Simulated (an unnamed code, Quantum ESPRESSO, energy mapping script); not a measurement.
# Spin model of MnO2 monolayer from collinear orders, part 2 of 2

Aim: the exchange couplings of MnO2 monolayer from the energies of a few collinear orders, and the ordering temperature that they give.

PBE with U = 4.32 eV on Mn d, ortho-atomic projectors, D3(BJ) dispersion; plane waves, U on orthogonalised atomic orbitals unless named otherwise, collinear spin, no spin–orbit coupling.

So far. Step 2 (Parallel start in cell A (6 atoms)): The run ends ferromagnetic. Step 3 (Order 2: compensated +−, cell A of 6 atoms): The run ends antiferromagnetic, 58.78 meV a magnetic atom above the parallel order of its cell.

### 4. Run 3 (parallel; cell B, 9 atoms)

Level of this step: PBE with U = 4.32 eV on Mn d, ortho-atomic projectors, GBRV potentials (Quantum ESPRESSO).

A new cell needs its own zero of energy.

Input file pw.in:

```
&control
  calculation = 'scf'
  prefix = 'pw'
  outdir = './tmp/'
  pseudo_dir = './pseudo/'
  verbosity = 'low'
/
&system
  ibrav = 0
  nat = 9
  ntyp = 2
  ecutwfc = 45
  ecutrho = 360
  nbnd = 64
  occupations = 'smearing'
  smearing = 'fd'
  degauss = 0.00367493
  nspin = 2
  starting_magnetization(1) = 0.3000
  vdw_corr = 'dft-d3'
  dftd3_version = 4
/
&electrons
  conv_thr = 2.2e-08
  electron_maxstep = 120
  mixing_beta = 0.3
  mixing_mode = 'plain'
/
ATOMIC_SPECIES
  Mn 54.9380 Mn.upf
  O 15.9990 O.upf
CELL_PARAMETERS angstrom
  2.85687000 0.00000000 0.00000000
  -4.28530500 7.42236599 0.00000000
  0.00000000 0.00000000 16.89689100
ATOMIC_POSITIONS crystal
  Mn 0.00000000 0.00000000 0.50000000
  Mn 0.00000000 0.33333333 0.50000000
  Mn 0.00000000 0.66666667 0.50000000
  O 0.66666667 0.11111111 0.55613100
  O 0.66666667 0.44444444 0.55613100
  O 0.66666667 0.77777778 0.55613100
  O 0.33333333 0.22222222 0.44386900
  O 0.33333333 0.55555556 0.44386900
  O 0.33333333 0.88888889 0.44386900
K_POINTS automatic
  12 4 1 0 0 0
HUBBARD {ortho-atomic}
U Mn-3d 4.32
```

Run with:

```sh
$ OMP_NUM_THREADS=1 mpirun -n 4 pw.x -nk 4 -in pw.in > pw.out
```

What it wrote:

```text
[banner, memory and clock lines left out]
Program PWSCF v.7.5 starts
[...]
unit-cell volume          =    2417.8884 (a.u.)^3
     number of atoms/cell      =            9
[...]
number of electrons       =        81.00
     number of Kohn-Sham states=           64
     kinetic-energy cutoff     =      45.0000  Ry
     charge density cutoff     =     360.0000  Ry
[...]
one-electron contribution =   -4466.20888669 Ry
     hartree contribution      =    2233.22846230 Ry
     xc contribution           =    -123.37947851 Ry
     ewald contribution        =    1528.76895185 Ry
     DFT-D3 Dispersion         =      -0.05907937 Ry
     Hubbard energy            =       0.56373941 Ry
     total magnetization       =     9.00 Bohr mag/cell
     absolute magnetization    =    10.77 Bohr mag/cell
     convergence has been achieved in  16 iterations
[key lines of the parts left out:]
!    total energy              =    -827.08629101 Ry
the Fermi energy is    -3.1055 ev
```

The run ends ferromagnetic. For each magnetic atom its energy differs from the parallel run of the first cell by 0.03 meV, an error that one common reference would have brought in.

### 5. Uncompensated ++− start in cell B (9 atoms)

This order reverses 2.67 of the 6 neighbours at 2.86 Å, 4 of the 6 neighbours at 4.95 Å and 2.67 of the 6 neighbours at 5.71 Å, counted for an average magnetic atom.

Changes to pw.in since step 4:

```diff
@@ -10,6 +10,6 @@
   nat = 9
-  ntyp = 2
+  ntyp = 3
   ecutwfc = 45
   ecutrho = 360
-  nbnd = 64
+  nbnd = 59
   occupations = 'smearing'
@@ -19,2 +19,3 @@
   starting_magnetization(1) = 0.3000
+  starting_magnetization(2) = -0.3000
   vdw_corr = 'dft-d3'
@@ -29,3 +30,4 @@
 ATOMIC_SPECIES
-  Mn 54.9380 Mn.upf
+  Mn1 54.9380 Mn.upf
+  Mn2 54.9380 Mn.upf
   O 15.9990 O.upf
@@ -36,5 +38,5 @@
 ATOMIC_POSITIONS crystal
-  Mn 0.00000000 0.00000000 0.50000000
-  Mn 0.00000000 0.33333333 0.50000000
-  Mn 0.00000000 0.66666667 0.50000000
+  Mn1 0.00000000 0.00000000 0.50000000
+  Mn1 0.00000000 0.33333333 0.50000000
+  Mn2 0.00000000 0.66666667 0.50000000
   O 0.66666667 0.11111111 0.55613100
@@ -48,2 +50,3 @@
 HUBBARD {ortho-atomic}
-U Mn-3d 4.32
+U Mn1-3d 4.32
+U Mn2-3d 4.32
```

What it wrote:

```text
[banner, memory and clock lines left out]
Program PWSCF v.7.5 starts
[...]
unit-cell volume          =    2417.8884 (a.u.)^3
     number of atoms/cell      =            9
[...]
number of electrons       =        81.00
     number of Kohn-Sham states=           59
     kinetic-energy cutoff     =      45.0000  Ry
     charge density cutoff     =     360.0000  Ry
[...]
one-electron contribution =   -4466.15525555 Ry
     hartree contribution      =    2233.14877384 Ry
     xc contribution           =    -123.35448333 Ry
     ewald contribution        =    1528.76895185 Ry
     DFT-D3 Dispersion         =      -0.05907937 Ry
     Hubbard energy            =       0.57275157 Ry
     total magnetization       =     3.00 Bohr mag/cell
     absolute magnetization    =    10.57 Bohr mag/cell
     convergence has been achieved in  16 iterations
[key lines of the parts left out:]
!    total energy              =    -827.07834099 Ry
the Fermi energy is    -3.1358 ev
```

The run ends ferrimagnetic, 36.06 meV a magnetic atom above the parallel order of its cell.

### 6. Parallel start in cell C (9 atoms)

A new cell needs its own zero of energy.

This run holds the same structure in another cell (a 2.857 → 4.948 Å, γ 120.0 → 30.0°).

Input file pw.in:

```
&control
  calculation = 'scf'
  prefix = 'pw'
  outdir = './tmp/'
  pseudo_dir = './pseudo/'
  verbosity = 'low'
/
&system
  ibrav = 0
  nat = 9
  ntyp = 2
  ecutwfc = 45
  ecutrho = 360
  nbnd = 64
  occupations = 'smearing'
  smearing = 'fd'
  degauss = 0.00367493
  nspin = 2
  starting_magnetization(1) = 0.3000
  vdw_corr = 'dft-d3'
  dftd3_version = 4
/
&electrons
  conv_thr = 2.2e-08
  electron_maxstep = 120
  mixing_beta = 0.3
  mixing_mode = 'plain'
/
ATOMIC_SPECIES
  Mn 54.9380 Mn.upf
  O 15.9990 O.upf
CELL_PARAMETERS angstrom
  0.00000000 4.94824400 0.00000000
  -4.28530500 7.42236599 0.00000000
  0.00000000 0.00000000 16.89689100
ATOMIC_POSITIONS crystal
  Mn 0.00000000 0.00000000 0.50000000
  Mn 0.00000000 0.33333333 0.50000000
  Mn 0.00000000 0.66666667 0.50000000
  O 0.66666667 0.66666667 0.55613100
  O 0.66666667 0.00000000 0.55613100
  O 0.66666667 0.33333333 0.55613100
  O 0.33333333 0.00000000 0.44386900
  O 0.33333333 0.33333333 0.44386900
  O 0.33333333 0.66666667 0.44386900
K_POINTS automatic
  10 10 1 0 0 0
HUBBARD {ortho-atomic}
U Mn-3d 4.32
```

What it wrote:

```text
[banner, memory and clock lines left out]
Program PWSCF v.7.5 starts
[...]
unit-cell volume          =    2417.8884 (a.u.)^3
     number of atoms/cell      =            9
[...]
number of electrons       =        81.00
     number of Kohn-Sham states=           64
     kinetic-energy cutoff     =      45.0000  Ry
     charge density cutoff     =     360.0000  Ry
[...]
one-electron contribution =   -4466.21153750 Ry
     hartree contribution      =    2233.23126471 Ry
     xc contribution           =    -123.37964718 Ry
     ewald contribution        =    1528.76894922 Ry
     DFT-D3 Dispersion         =      -0.05907937 Ry
     Hubbard energy            =       0.56375513 Ry
     total magnetization       =     9.00 Bohr mag/cell
     absolute magnetization    =    10.77 Bohr mag/cell
     convergence has been achieved in  16 iterations
[key lines of the parts left out:]
!    total energy              =    -827.08629499 Ry
the Fermi energy is    -3.1044 ev
```

The run ends ferromagnetic. For each magnetic atom its energy differs from the parallel run of the first cell by 0.01 meV, an error that one common reference would have brought in.

### 7. Run 6 (uncompensated ++−; cell C, 9 atoms)

This order reverses 4 of the 6 neighbours at 2.86 Å, 0 of the 6 neighbours at 4.95 Å and 4 of the 6 neighbours at 5.71 Å, counted for an average magnetic atom.

Changes to pw.in since step 6:

```diff
@@ -10,6 +10,6 @@
   nat = 9
-  ntyp = 2
+  ntyp = 3
   ecutwfc = 45
   ecutrho = 360
-  nbnd = 64
+  nbnd = 59
   occupations = 'smearing'
@@ -19,2 +19,3 @@
   starting_magnetization(1) = 0.3000
+  starting_magnetization(2) = -0.3000
   vdw_corr = 'dft-d3'
@@ -29,3 +30,4 @@
 ATOMIC_SPECIES
-  Mn 54.9380 Mn.upf
+  Mn1 54.9380 Mn.upf
+  Mn2 54.9380 Mn.upf
   O 15.9990 O.upf
@@ -36,5 +38,5 @@
 ATOMIC_POSITIONS crystal
-  Mn 0.00000000 0.00000000 0.50000000
-  Mn 0.00000000 0.33333333 0.50000000
-  Mn 0.00000000 0.66666667 0.50000000
+  Mn1 0.00000000 0.00000000 0.50000000
+  Mn1 0.00000000 0.33333333 0.50000000
+  Mn2 0.00000000 0.66666667 0.50000000
   O 0.66666667 0.66666667 0.55613100
@@ -48,2 +50,3 @@
 HUBBARD {ortho-atomic}
-U Mn-3d 4.32
+U Mn1-3d 4.32
+U Mn2-3d 4.32
```

What it wrote:

```text
[banner, memory and clock lines left out]
Program PWSCF v.7.5 starts
[...]
unit-cell volume          =    2417.8884 (a.u.)^3
     number of atoms/cell      =            9
[...]
number of electrons       =        81.00
     number of Kohn-Sham states=           59
     kinetic-energy cutoff     =      45.0000  Ry
     charge density cutoff     =     360.0000  Ry
[...]
one-electron contribution =   -4466.13721073 Ry
     hartree contribution      =    2233.11858507 Ry
     xc contribution           =    -123.34357067 Ry
     ewald contribution        =    1528.76894922 Ry
     DFT-D3 Dispersion         =      -0.05907937 Ry
     Hubbard energy            =       0.57690314 Ry
     total magnetization       =     3.00 Bohr mag/cell
     absolute magnetization    =    10.49 Bohr mag/cell
     convergence has been achieved in  15 iterations
[key lines of the parts left out:]
!    total energy              =    -827.07542333 Ry
the Fermi energy is    -3.2066 ev
```

The run ends ferrimagnetic, 49.31 meV a magnetic atom above the parallel order of its cell.

### 8. Parallel start in cell D (12 atoms)

The parallel order again, as the reference for this cell.

Input file pw.in:

```
&control
  calculation = 'scf'
  prefix = 'pw'
  outdir = './tmp/'
  pseudo_dir = './pseudo/'
  verbosity = 'low'
/
&system
  ibrav = 0
  nat = 12
  ntyp = 2
  ecutwfc = 45
  ecutrho = 360
  nbnd = 84
  occupations = 'smearing'
  smearing = 'fd'
  degauss = 0.00367493
  nspin = 2
  starting_magnetization(1) = 0.3000
  vdw_corr = 'dft-d3'
  dftd3_version = 4
/
&electrons
  conv_thr = 3.0e-08
  electron_maxstep = 120
  mixing_beta = 0.3
  mixing_mode = 'plain'
/
ATOMIC_SPECIES
  Mn 54.9380 Mn.upf
  O 15.9990 O.upf
CELL_PARAMETERS angstrom
  0.00000000 4.94824400 0.00000000
  -5.71374000 9.89648799 0.00000000
  0.00000000 0.00000000 16.89689100
ATOMIC_POSITIONS crystal
  Mn 0.00000000 0.00000000 0.50000000
  Mn 0.00000000 0.25000000 0.50000000
  Mn 0.00000000 0.50000000 0.50000000
  Mn 0.00000000 0.75000000 0.50000000
  O 0.66666667 0.75000000 0.55613100
  O 0.66666667 0.00000000 0.55613100
  O 0.66666667 0.25000000 0.55613100
  O 0.66666667 0.50000000 0.55613100
  O 0.33333333 0.00000000 0.44386900
  O 0.33333333 0.25000000 0.44386900
  O 0.33333333 0.50000000 0.44386900
  O 0.33333333 0.75000000 0.44386900
K_POINTS automatic
  10 5 1 0 0 0
HUBBARD {ortho-atomic}
U Mn-3d 4.32
```

What it wrote:

```text
[banner, memory and clock lines left out]
Program PWSCF v.7.5 starts
[...]
unit-cell volume          =    3223.8512 (a.u.)^3
     number of atoms/cell      =           12
[...]
number of electrons       =       108.00
     number of Kohn-Sham states=           84
     kinetic-energy cutoff     =      45.0000  Ry
     charge density cutoff     =     360.0000  Ry
[...]
one-electron contribution =   -5954.94623180 Ry
     hartree contribution      =    2977.63899272 Ry
     xc contribution           =    -164.50598776 Ry
     ewald contribution        =    2038.35859896 Ry
     DFT-D3 Dispersion         =      -0.07877249 Ry
     Hubbard energy            =       0.75167224 Ry
     total magnetization       =    12.00 Bohr mag/cell
     absolute magnetization    =    14.36 Bohr mag/cell
     convergence has been achieved in  17 iterations
[key lines of the parts left out:]
!    total energy              =   -1102.78172812 Ry
the Fermi energy is    -3.0803 ev
```

The run ends ferromagnetic. For each magnetic atom its energy differs from the parallel run of the first cell by 0.00 meV, an error that one common reference would have brought in.

### 9. Compensated ++−− start in cell D (12 atoms)

This order reverses 4 of the 6 neighbours at 2.86 Å, 2 of the 6 neighbours at 4.95 Å and 4 of the 6 neighbours at 5.71 Å, counted for an average magnetic atom.

Changes to pw.in since step 8:

```diff
@@ -10,6 +10,6 @@
   nat = 12
-  ntyp = 2
+  ntyp = 3
   ecutwfc = 45
   ecutrho = 360
-  nbnd = 84
+  nbnd = 74
   occupations = 'smearing'
@@ -19,2 +19,3 @@
   starting_magnetization(1) = 0.3000
+  starting_magnetization(2) = -0.3000
   vdw_corr = 'dft-d3'
@@ -29,3 +30,4 @@
 ATOMIC_SPECIES
-  Mn 54.9380 Mn.upf
+  Mn1 54.9380 Mn.upf
+  Mn2 54.9380 Mn.upf
   O 15.9990 O.upf
@@ -36,6 +38,6 @@
 ATOMIC_POSITIONS crystal
-  Mn 0.00000000 0.00000000 0.50000000
-  Mn 0.00000000 0.25000000 0.50000000
-  Mn 0.00000000 0.50000000 0.50000000
-  Mn 0.00000000 0.75000000 0.50000000
+  Mn1 0.00000000 0.00000000 0.50000000
+  Mn1 0.00000000 0.25000000 0.50000000
+  Mn2 0.00000000 0.50000000 0.50000000
+  Mn2 0.00000000 0.75000000 0.50000000
   O 0.66666667 0.75000000 0.55613100
@@ -51,2 +53,3 @@
 HUBBARD {ortho-atomic}
-U Mn-3d 4.32
+U Mn1-3d 4.32
+U Mn2-3d 4.32
```

What it wrote:

```text
[banner, memory and clock lines left out]
Program PWSCF v.7.5 starts
[...]
unit-cell volume          =    3223.8512 (a.u.)^3
     number of atoms/cell      =           12
[...]
number of electrons       =       108.00
     number of Kohn-Sham states=           74
     kinetic-energy cutoff     =      45.0000  Ry
     charge density cutoff     =     360.0000  Ry
[...]
one-electron contribution =   -5954.84082207 Ry
     hartree contribution      =    2977.48223005 Ry
     xc contribution           =    -164.45723438 Ry
     ewald contribution        =    2038.35859896 Ry
     DFT-D3 Dispersion         =      -0.07877249 Ry
     Hubbard energy            =       0.76932549 Ry
     total magnetization       =     0.00 Bohr mag/cell
     absolute magnetization    =    13.98 Bohr mag/cell
     convergence has been achieved in  17 iterations
[key lines of the parts left out:]
!    total energy              =   -1102.76667444 Ry
the Fermi energy is    -3.1565 ev
```

The run ends antiferromagnetic, 51.20 meV a magnetic atom above the parallel order of its cell.

### 10. Mapping onto a Heisenberg model

Each energy difference is a sum of couplings weighted by the pairs that the order reverses. A few near shells are fitted to the differences by least squares. Energies are those extrapolated to zero occupation width, not the free energies F.

Energies from the parallel order of the same cell:

```csv
order,atoms,energy (meV a magnetic atom),moments (μB),moments kept as typed,"opposed neighbours at 2.86, 4.95, 5.71 Å"
parallel in cell A,6,0.00,2.83,yes,"0, 0, 0"
compensated +− in cell A,6,58.78,2.75,yes,"4, 4, 0"
parallel in cell B,9,0.00,2.83,yes,"0, 0, 0"
uncompensated ++− in cell B,9,36.06,2.74 to 2.79,yes,"2.67, 4, 2.67"
parallel in cell C,9,0.00,2.83,yes,"0, 0, 0"
uncompensated ++− in cell C,9,49.31,2.70 to 2.77,yes,"4, 0, 4"
parallel in cell D,12,0.00,2.83,yes,"0, 0, 0"
compensated ++−− in cell D,12,51.20,2.75,yes,"4, 2, 4"
```

Couplings from the energies, with E = −Σ J e·e over ordered pairs:

```csv
pair,distance (Å),neighbours,J (meV)
Mn–Mn,2.86,6,6.95
Mn–Mn,4.95,6,0.399
Mn–Mn,5.71,6,-0.769
```

Adding the shell at 7.56 Å gives 7.0, 0.40, -0.79 and -0.038 meV and a mean-field temperature of 305 K, an exact solve that tests nothing.

Limits of this fit: couplings between layers, chains or clusters are absent from the fit or under 2 % of the largest, so temperatures below mark short-range order.

In mean field these couplings order at 305 K.

### 11. Finite temperature

Mean field ignores fluctuations and overstates the ordering temperature, so the model is also sampled. The heat capacity peaks where order sets in.

Classical unit spins with these couplings on 30×30×1 copies of a cell that holds the lowest order (900 spins), heat-bath sweeps, cooled from random directions, 1004 sweeps to settle and 3014 measured at each temperature, averaged over 4 runs.

```csv
T (K),heat capacity (k_B a spin)
36.6,1.08
62.7,1.09
102,1.19
128,1.32
154,1.66
167,1.69
193,1.38
219,1.08
245,0.82
271,0.67
310,0.49
336,0.41
```

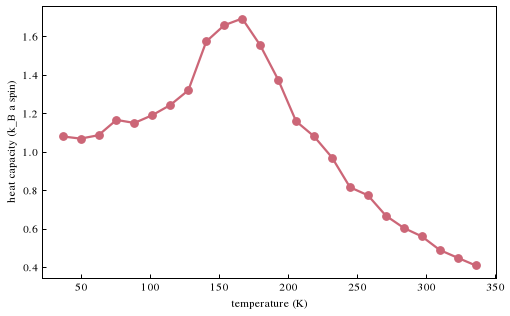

Heat capacity against temperature.

The smoothed heat capacity has a broad peak at 161 K. An isotropic layer has no long-range order above 0 K, so no order parameter is shown.

### 12. Comparison

```csv
quantity,this set,first set
"J at 2.86 Å, meV",6.95,5.84
"J at 4.95 Å, meV",0.399,0.382
"J at 5.71 Å, meV",-0.769,-0.865
"ordering temperature, mean field, K",305,248
"heat-capacity peak, Monte Carlo, K",161,125
```

The coupling that led in the first set goes from 5.84 to 6.95 meV.

### 13. Outcome

```json
{
 "lowest order tried": "parallel",
 "largest fitted value, Mn–Mn at 2.86 Å": "6.95 meV",
 "ordering temperature, mean field": "305 K",
 "heat-capacity peak, Monte Carlo": "161 K"
}
```

Of the orders tried, MnO2 monolayer prefers parallel moments under PBE+U (4.32 eV), QE, GBRV. The coupling at 2.86 Å is 1.2 times that of the first set. The largest fitted coupling is the Mn–Mn pair at 2.86 Å, ferromagnetic at 6.9 meV, across a ligand at about 97°. A ferromagnetic sign on a path near 90° is what the Goodenough–Kanamori rules expect, though these runs do not test the mechanism. With 4 differences for 3 couplings the fit misses by 0.18 meV at most, a small part of the spread. In the fitted orders moments change by up to 4.8 % against the parallel run of the same cell, so their size stays put. The fitted couplings above 2 % of the largest link the moments within layers only, where isotropic couplings give no order above 0 K. The peak at 161 K marks where short-range order sets in on this finite lattice; real ordering needs anisotropy.

1 further run of the session is left out of this account and of its counts and ranges: runs hit by known faults of a program or its files, repeats, responses too ill-conditioned to give a U, cells squeezed past sense, harmless faults, or fits whose shells could not be counted again from the structure.

[Logs and program files are shortened in this print: banners, set-up blocks, solver, clock and traceback lines can be left out without a mark of their own.]

[Logs are printed without paths, hosts, clocks, repeated set-up lines and the standing remarks that a program may print on its own settings, such as how far it seeks lower states.]

[Hosts, paths, dates, database ids (printed as entryN), source tags and the programs' standing remarks are cut or masked in the printed files.]

[Where a cell is said to come from a database of computed structures, the database is the Materials Project.]
